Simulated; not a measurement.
# Structure of C

C, orthorhombic, space group Fmmm (No. 69), with a = 2.459 Å, b = 4.259 Å and c = 7.383 Å. Cell and atoms were relaxed with PBEsol.

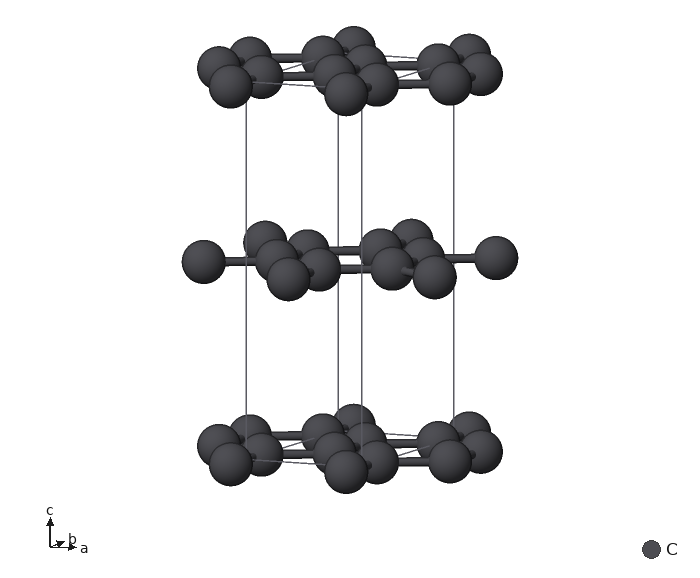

Thin lines mark the conventional cell. Atoms beyond the cell are drawn where they complete the neighbours of those inside.

Each C has three C neighbours, 1.42 Å away, in a flat triangle. The bonds drawn link the atoms into layers; none run from one layer to the next.

The conventional cell holds 8 formula units in 77.3 Å³, which makes a density of 2.06 g/cm³. Whether C takes this structure at room conditions isn't tested here.

The underlying crystal structure is not the ambient form of C, or its cell was measured under non-ambient conditions.

The run (cell relaxation, PBEsol, C, 2 atoms, k-mesh 14×14×14, cutoff 420 eV) took 6.5 s on 2 threads of Arm Neoverse V1, shared host.
